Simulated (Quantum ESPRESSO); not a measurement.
# Resistivity of Au from phonon scattering

Au in the cubic space group Fm3̄m, with a = 4.036 Å. Computed with LDA in Quantum ESPRESSO: phonons by linear response on 4 × 4 × 4 wavevectors and couplings interpolated to a 40 × 40 × 40 mesh.

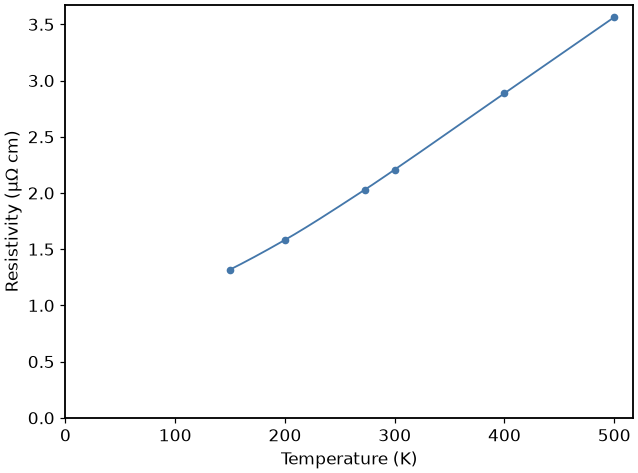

At 300 K scattering by phonons gives 2.21 μΩ cm. The measured resistivity of Au is 2.27 μΩ cm, so the calculation is 3 % too low. Above room temperature the resistivity rises as T to the power 0.94, almost in proportion to T. Impurities, defects and surfaces, which add to the resistivity of a real sample, are left out.

Spin–orbit coupling is left out; with Au in the crystal it can change these values noticeably.

Wall times in the study that this comes from, which may hold more runs than are used here (LDA, Au, 1 atom, cutoff 870.8 eV), all on 8 MPI ranks of Arm Neoverse N1, shared host:

| program | run | k-mesh | q-mesh | fine q-mesh | dense mesh | wall time |
| --- | --- | --- | --- | --- | --- | --- |
| Quantum ESPRESSO's pw.x | SCF | 12×12×12 | – | – | – | 6 s |
| Quantum ESPRESSO's ph.x | phonons by linear response | 12×12×12 | 4×4×4 | – | – | 23 min |
| Quantum ESPRESSO's epw.x | resistivity from the Boltzmann equation | 8×8×8 | 4×4×4 | 20×20×20 | 40×40×40 | 28 min |

Each time is that of one step. Some steps read the files of earlier runs, which need not all be listed here.

[This study's Quantum ESPRESSO runs used version 7.5.]
